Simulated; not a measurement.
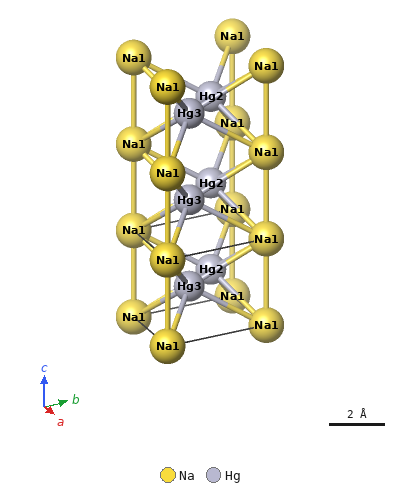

Figure 1. The starting structure (ball-and-stick view of the cell of the calculation, repeated 1 × 1 × 3, seen slightly off an axis; atoms are numbered from 1 in the order of the input).

## NaHg₂: geometry relaxation (part 1 of 2)

- system: NaHg₂ (P6/mmm, 3 atoms in the cell)
- method: DFT PBE, scalar-relativistic, plane waves, PAW, no spin polarisation

The structure derives from an entry of the Crystallography Open Database. Figures and captions count atoms from 1; the log counts them from 0 in places.

**The input**
```yaml
crystal:
  lattice:
    - [5.0289980679, 0.0, 0.0]
    - [-2.5144990339, 4.3552400824, 0.0]
    - [0.0, 0.0, 3.2303992473]
  atoms:
    - { symbol: Na, position: [0.0, 0.0, 0.0] }
    - { symbol: Hg, position: [0.3333333333, 0.6666666667, 0.5] }
    - { symbol: Hg, position: [0.6666666667, 0.3333333333, 0.5] }
basis:
  ecutwfc: 420
kpoints:
  mp_grid: { grid: [12, 12, 14] }
hamiltonian:
  xc: pbe
scf:
  occupations: { method: gaussian, width: 0.1 }
output:
  forces: true
  stress: true
  eigenvalues: true
relax:
  adjacent_minimum: "off"
  f_tol: 0.005
  max_steps: 80
  cell: { stress_tol: 0.05 }
```

Hardware: 4 threads of Arm Neoverse V2, 24 GiB of memory available, shared host.

Launched with:
```bash
dft run input.yaml --threads 4 --pin off --max-ram 10240MiB --backend cpu --events-out ev --progress --plain --runs-dir out
```

**What the program printed**
```
Engine: dft, aarch64-unknown-linux-gnu
Pseudopotentials: kind: paw
Pseudopotential: Na, paw, valence charge 9, recommended cutoff 420 eV (normal), Na.paw
Pseudopotential: Hg, paw, valence charge 20, recommended cutoff 420 eV (normal), Hg.paw
Functional definition: PBE
  parameter kappa = 0.804
  parameter beta = 0.06672455060314922
  exchange = pbe_x(kappa = kappa, mu = beta*pi^2/3)
  correlation = pbe_c(beta = beta)
Crystal: 3 atoms, lattice volume = 70.754 Å³
Basis set: ecut = 420 eV, 1385 PW (Γ), exchange–correlation on 72×72×48 points (8 copies of the dense FFT grid, shifted against one another)
Bands: 30, of which v1, the nominal top of the filled ones, is band 25 counted from 1 (24 counted from 0)
Symmetry: 24 space group operations
Space group: P6/mmm (ITA 191), of the structure as read, at distance tolerance 4.1e-5 Å
k-points: 152 of 2016
Non-local potential: Na, projectors of the file, l = 0: 3, l = 1: 2, l = 2: 1
Non-local potential: Hg, projectors of the file, l = 0: 3, l = 1: 2, l = 2: 2, l = 3: 1
PAW form: soft (Blöchl's): semilocal exchange-correlation on the pseudo side does not see the compensation charge
PAW one-centre angular grid: Na, 110 points (default); XC on 64 Gauss nodes
PAW one-centre angular grid: Hg, 590 points (default); XC on 64 Gauss nodes
Initial density: superposition of atomic densities (neutral atoms: chi_scale 0, normalization atom), corrected by the library's trained network
Initial wavefunctions: pseudopotential atomic-orbital guess
Functional: x = pbe(κ = 0.804, μ = 0.2195149727645171), c = pbe(β = 0.06672455060314922)
SCF iter   1: F=—  HF=-29114.001928 eV  |F-HF|=—  |Δ(HF+E_count)|=         —  Δρ=1.26e-3  dr2=2.11e-3  ethr=1.77e-3  ⟨swp⟩=5.9  Hψ=17425  notcnv=0
preconditioner: auto → Kerker (q_TF=auto, 2.566 Å⁻¹)  [metal: Δε(μ)=0.042 eV  Ē_g=14.675 eV  σ=0.100 eV  W_gap=0.24  n_scr=26 (ndim 8)  ℏωp=24.6 eV  f_vac=0.005  D(μ)=1.03/eV (n_scr^D=6)]
SCF iter   2: F=—  HF=-29114.003000 eV  |F-HF|=—  |Δ(HF+E_count)|=   1.07e-3  Δρ=8.46e-4  dr2=1.20e-3  ethr=4.30e-6  ⟨swp⟩=2.0  Hψ=7467  notcnv=0
SCF iter   3: F=—  HF=-29114.002828 eV  |F-HF|=—  |Δ(HF+E_count)|=   1.72e-4  Δρ=2.83e-4  dr2=1.87e-4  ethr=2.45e-6  ⟨swp⟩=1.9  Hψ=4616  notcnv=0
SCF iter   4: F=—  HF=-29114.002784 eV  |F-HF|=—  |Δ(HF+E_count)|=   4.39e-5  Δρ=1.09e-4  dr2=1.56e-5  ethr=3.81e-7  ⟨swp⟩=2.4  Hψ=6098  notcnv=0
SCF iter   5: F=—  HF=-29114.002773 eV  |F-HF|=—  |Δ(HF+E_count)|=   1.09e-5  Δρ=3.70e-5  dr2=1.84e-6  ethr=3.19e-8  ⟨swp⟩=2.0  Hψ=6258  notcnv=0
SCF iter   6: F=—  HF=-29114.002773 eV  |F-HF|=—  |Δ(HF+E_count)|=   4.84e-7  Δρ=1.39e-5  dr2=1.17e-7  ethr=3.76e-9  ⟨swp⟩=2.0  Hψ=6761  notcnv=0
SCF iter   7: F=-29114.002773 eV  HF=-29114.002773 eV  |F-HF|=1.03e-8  |Δ(HF+E_count)|=   1.18e-8  Δρ=5.72e-6  dr2=2.38e-8  ethr=2.04e-10  ⟨swp⟩=7.3  Hψ=16822  notcnv=0
SCF 1 converged in 7 iterations: F = -29114.002773 eV  dr2 = 2.38e-8
  greatest PAW one-centre occupation: 1.000 electrons in one spin orbital (limit 2), on the Hg atom at site 2 (counted from 0), in its partial waves of l = 0
relax step   1: F+E_penalty+E_count = -29114.00277253 eV  Δ(F+E_penalty+E_count) = +0.000e0 eV  max|allowed force component| = 1.480e-16 eV/Å  Δτ_max = 0.0000 Å  P = +2.756 GPa  Ω = 70.754 Å³  (7 SCF iters, dr2 threshold 1.00e-7 eV, accepted)
Crystal: 3 atoms, lattice volume = 75.270 Å³
Basis set: ecut = 420 eV, 1469 PW (Γ), exchange–correlation on 72×72×48 points (8 copies of the dense FFT grid, shifted against one another)
Initial density: handed on by an earlier stage of this run
Initial wavefunctions: those handed on with the density
iter 1 solved again at ethr=5.06e-5 eV; its pass at ethr=3.10e-3 eV (dr2=2.48e-2 eV) is discarded
SCF iter   1: F=—  HF=-29114.060540 eV  |F-HF|=—  |Δ(HF+E_count)|=         —  Δρ=3.99e-3  dr2=2.61e-2  ethr=5.06e-5  ⟨swp⟩=1.0  Hψ=21728  notcnv=0
preconditioner: auto → Kerker (q_TF=auto, 2.540 Å⁻¹)  [metal: Δε(μ)=0.019 eV  Ē_g=10.916 eV  σ=0.100 eV  W_gap=0.11  n_scr=26 (ndim 8)  ℏωp=21.4 eV  f_vac=0.008  D(μ)=1.02/eV (n_scr^D=6)]
SCF iter   2: F=—  HF=-29114.055210 eV  |F-HF|=—  |Δ(HF+E_count)|=   5.33e-3  Δρ=2.28e-3  dr2=1.12e-2  ethr=5.06e-5  ⟨swp⟩=1.0  Hψ=4560  notcnv=0
SCF iter   3: F=—  HF=-29114.051533 eV  |F-HF|=—  |Δ(HF+E_count)|=   3.68e-3  Δρ=8.66e-4  dr2=1.72e-3  ethr=2.29e-5  ⟨swp⟩=2.1  Hψ=6307  notcnv=0
SCF iter   4: F=—  HF=-29114.050857 eV  |F-HF|=—  |Δ(HF+E_count)|=   6.76e-4  Δρ=3.94e-4  dr2=2.39e-4  ethr=3.50e-6  ⟨swp⟩=1.9  Hψ=5627  notcnv=0
SCF iter   5: F=—  HF=-29114.050773 eV  |F-HF|=—  |Δ(HF+E_count)|=   8.37e-5  Δρ=1.69e-4  dr2=3.51e-5  ethr=4.87e-7  ⟨swp⟩=2.0  Hψ=6993  notcnv=0
SCF iter   6: F=—  HF=-29114.050768 eV  |F-HF|=—  |Δ(HF+E_count)|=   5.24e-6  Δρ=5.12e-5  dr2=2.10e-6  ethr=7.17e-8  ⟨swp⟩=2.0  Hψ=7057  notcnv=0
SCF iter   7: F=-29114.050769 eV  HF=-29114.050769 eV  |F-HF|=8.52e-8  |Δ(HF+E_count)|=   1.16e-6  Δρ=1.42e-5  dr2=1.66e-7  ethr=6.12e-10  ⟨swp⟩=3.6  Hψ=18012  notcnv=0
SCF 2 converged in 7 iterations: F = -29114.050769 eV  dr2 = 1.66e-7
relax step   2: F+E_penalty+E_count = -29114.05076880 eV  Δ(F+E_penalty+E_count) = -4.800e-2 eV  max|allowed force component| = 1.665e-16 eV/Å  Δτ_max = 0.0000 Å  P = +0.710 GPa  Ω = 75.270 Å³  energy of the carried Pulay correction = -1.009e-3 eV  (7 SCF iters, dr2 threshold 3.00e-7 eV, accepted)
Crystal: 3 atoms, lattice volume = 77.015 Å³
Basis set: ecut = 420 eV, 1529 PW (Γ), exchange–correlation on 72×72×48 points (8 copies of the dense FFT grid, shifted against one another)
iter 1 solved again at ethr=6.30e-6 eV; its pass at ethr=3.10e-3 eV (dr2=3.09e-3 eV) is discarded
SCF iter   1: F=—  HF=-29114.056372 eV  |F-HF|=—  |Δ(HF+E_count)|=         —  Δρ=1.41e-3  dr2=3.36e-3  ethr=6.30e-6  ⟨swp⟩=2.0  Hψ=22526  notcnv=0
preconditioner: auto → Kerker (q_TF=auto, 2.530 Å⁻¹)  [metal: Δε(μ)=0.012 eV  Ē_g=10.727 eV  σ=0.100 eV  W_gap=0.07  n_scr=26 (ndim 8)  ℏωp=21.2 eV  f_vac=0.009  D(μ)=1.00/eV (n_scr^D=6)]
SCF iter   2: F=—  HF=-29114.055690 eV  |F-HF|=—  |Δ(HF+E_count)|=   6.82e-4  Δρ=7.99e-4  dr2=1.41e-3  ethr=6.30e-6  ⟨swp⟩=1.0  Hψ=4560  notcnv=0
SCF iter   3: F=—  HF=-29114.055217 eV  |F-HF|=—  |Δ(HF+E_count)|=   4.73e-4  Δρ=2.93e-4  dr2=2.32e-4  ethr=2.88e-6  ⟨swp⟩=2.2  Hψ=5812  notcnv=0
SCF iter   4: F=—  HF=-29114.055127 eV  |F-HF|=—  |Δ(HF+E_count)|=   9.03e-5  Δρ=1.41e-4  dr2=2.85e-5  ethr=4.74e-7  ⟨swp⟩=2.0  Hψ=6726  notcnv=0
SCF iter   5: F=—  HF=-29114.055117 eV  |F-HF|=—  |Δ(HF+E_count)|=   9.52e-6  Δρ=5.75e-5  dr2=4.10e-6  ethr=5.82e-8  ⟨swp⟩=2.0  Hψ=6467  notcnv=0
SCF iter   6: F=-29114.055117 eV  HF=-29114.055117 eV  |F-HF|=1.15e-7  |Δ(HF+E_count)|=   6.55e-7  Δρ=1.91e-5  dr2=2.39e-7  ethr=6.12e-10  ⟨swp⟩=4.1  Hψ=18888  notcnv=0
SCF 3 converged in 6 iterations: F = -29114.055117 eV  dr2 = 2.39e-7
relax step   3: F+E_penalty+E_count = -29114.05511689 eV  Δ(F+E_penalty+E_count) = -4.348e-3 eV  max|allowed force component| = 2.035e-16 eV/Å  Δτ_max = 0.0000 Å  P = +0.171 GPa  Ω = 77.015 Å³  energy of the carried Pulay correction = -1.380e-3 eV  (6 SCF iters, dr2 threshold 3.00e-7 eV, accepted)
Crystal: 3 atoms, lattice volume = 77.619 Å³
Basis set: ecut = 420 eV, 1541 PW (Γ), exchange–correlation on 72×72×48 points (8 copies of the dense FFT grid, shifted against one another)
iter 1 solved again at ethr=4.60e-7 eV; its pass at ethr=3.10e-3 eV (dr2=2.25e-4 eV) is discarded
SCF iter   1: F=—  HF=-29114.055453 eV  |F-HF|=—  |Δ(HF+E_count)|=         —  Δρ=4.63e-4  dr2=3.66e-4  ethr=4.60e-7  ⟨swp⟩=2.2  Hψ=20497  notcnv=0
eigensolver tolerance schedule calibrated: the retry pair's looser diagonalisation under-reported the residual by θ = 0.38 (0.10/decade); ethr = c·dr2/N_el runs at the constant in force after the calibration composes with the one it found (an armed cap, an earlier calibration), c = 9.9e-2
preconditioner: auto → Kerker (q_TF=auto, 2.527 Å⁻¹)  [metal: Δε(μ)=0.008 eV  Ē_g=10.662 eV  σ=0.100 eV  W_gap=0.04  n_scr=26 (ndim 8)  ℏωp=21.1 eV  f_vac=0.010  D(μ)=1.00/eV (n_scr^D=6)]
SCF iter   2: F=—  HF=-29114.055382 eV  |F-HF|=—  |Δ(HF+E_count)|=   7.03e-5  Δρ=2.55e-4  dr2=1.48e-4  ethr=4.60e-7  ⟨swp⟩=2.2  Hψ=6871  notcnv=0
SCF iter   3: F=—  HF=-29114.055334 eV  |F-HF|=—  |Δ(HF+E_count)|=   4.85e-5  Δρ=9.51e-5  dr2=2.73e-5  ethr=3.00e-7  ⟨swp⟩=1.9  Hψ=5200  notcnv=0
SCF iter   4: F=—  HF=-29114.055317 eV  |F-HF|=—  |Δ(HF+E_count)|=   1.74e-5  Δρ=4.46e-5  dr2=2.83e-6  ethr=5.54e-8  ⟨swp⟩=2.2  Hψ=5587  notcnv=0
SCF iter   5: F=—  HF=-29114.055316 eV  |F-HF|=—  |Δ(HF+E_count)|=   8.06e-7  Δρ=1.74e-5  dr2=3.07e-7  ethr=5.73e-9  ⟨swp⟩=2.1  Hψ=6503  notcnv=0
SCF iter   6: F=-29114.055316 eV  HF=-29114.055316 eV  |F-HF|=3.55e-9  |Δ(HF+E_count)|=   4.17e-8  Δρ=6.40e-6  dr2=2.32e-8  ethr=1.54e-10  ⟨swp⟩=5.3  Hψ=17756  notcnv=0
SCF 4 converged in 6 iterations: F = -29114.055316 eV  dr2 = 2.32e-8
relax step   4: F+E_penalty+E_count = -29114.05531569 eV  Δ(F+E_penalty+E_count) = -1.988e-4 eV  max|allowed force component| = 1.419e-16 eV/Å  Δτ_max = 0.0000 Å  P = +0.002 GPa  Ω = 77.619 Å³  energy of the carried Pulay correction = -1.506e-3 eV  (6 SCF iters, dr2 threshold 7.59e-8 eV, accepted)
Initial wavefunctions: pseudopotential atomic-orbital guess (no wavefunctions were taken with the density)
iter 1 solved again at ethr=2.97e-8 eV; its pass at ethr=3.10e-3 eV (dr2=1.46e-5 eV) is discarded
SCF iter   1: F=—  HF=-29114.053372 eV  |F-HF|=—  |Δ(HF+E_count)|=         —  Δρ=5.72e-4  dr2=9.17e-6  ethr=2.97e-8  ⟨swp⟩=3.6  Hψ=29222  notcnv=0
preconditioner: auto → Kerker (q_TF=auto, 2.527 Å⁻¹)  [metal: Δε(μ)=0.008 eV  Ē_g=10.649 eV  σ=0.100 eV  W_gap=0.05  n_scr=26 (ndim 8)  ℏωp=21.1 eV  f_vac=0.010  D(μ)=1.01/eV (n_scr^D=6)]
SCF iter   2: F=—  HF=-29114.055739 eV  |F-HF|=—  |Δ(HF+E_count)|=   2.37e-3  Δρ=2.91e-4  dr2=2.24e-6  ethr=1.87e-8  ⟨swp⟩=2.0  Hψ=7043  notcnv=0
SCF iter   3: F=—  HF=-29114.056526 eV  |F-HF|=—  |Δ(HF+E_count)|=   7.87e-4  Δρ=2.46e-5  dr2=7.14e-8  ethr=4.58e-9  ⟨swp⟩=2.0  Hψ=7085  notcnv=0
SCF iter   4: F=—  HF=-29114.056531 eV  |F-HF|=—  |Δ(HF+E_count)|=   5.00e-6  Δρ=4.30e-6  dr2=2.53e-8  ethr=1.46e-10  ⟨swp⟩=2.0  Hψ=7085  notcnv=0
SCF iter   5: F=—  HF=-29114.056531 eV  |F-HF|=—  |Δ(HF+E_count)|=   3.84e-8  Δρ=1.90e-6  dr2=9.13e-9  ethr=5.16e-11  ⟨swp⟩=2.0  Hψ=6248  notcnv=0
SCF iter   6: F=—  HF=-29114.056531 eV  |F-HF|=—  |Δ(HF+E_count)|=   1.92e-9  Δρ=7.21e-7  dr2=1.59e-9  ethr=1.86e-11  ⟨swp⟩=1.9  Hψ=4819  notcnv=0
SCF iter   7: F=—  HF=-29114.056531 eV  |F-HF|=—  |Δ(HF+E_count)|=  5.89e-10  Δρ=2.46e-7  dr2=5.04e-11  ethr=3.24e-12  ⟨swp⟩=2.1  Hψ=5309  notcnv=0
SCF iter   8: F=-29114.056531 eV  HF=-29114.056531 eV  |F-HF|=3.64e-12  |Δ(HF+E_count)|=  7.28e-12  Δρ=8.00e-8  dr2=6.53e-12  ethr=1.00e-12  ⟨swp⟩=5.5  Hψ=18365  notcnv=0
SCF 5 converged in 8 iterations: F = -29114.056531 eV  dr2 = 6.53e-12
relax step   5: F+E_penalty+E_count = -29114.05653071 eV  Δ(F+E_penalty+E_count) = -1.215e-3 eV  max|allowed force component| = 6.785e-17 eV/Å  Δτ_max = 0.0000 Å  P = -0.010 GPa  Ω = 77.619 Å³  stress off target by 1.45e-2 GPa  SCF on the basis re-selected at this cell (its energy is not comparable with the rows above)  (8 SCF iters)
```

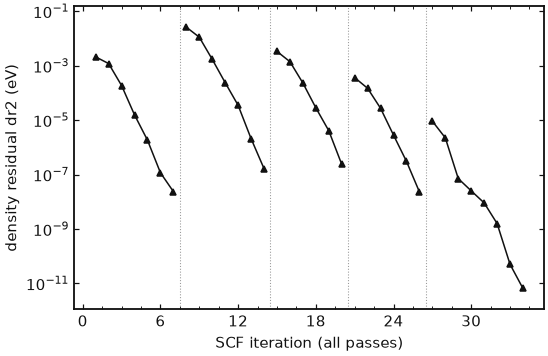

Figure 2. Convergence of the self-consistent field: density residual dr2 against the SCF iteration. The dotted lines part the SCF passes of the relaxation: geometry steps, rejected trials and re-solves on a re-selected basis. The 5 passes take 6 to 8 iterations each, 34 in all.

Run time: the PBE cell relaxation behind this (3 atoms in its input) took 18 s on 4 threads of Arm Neoverse V2. The machine was shared, and the program was a development build.
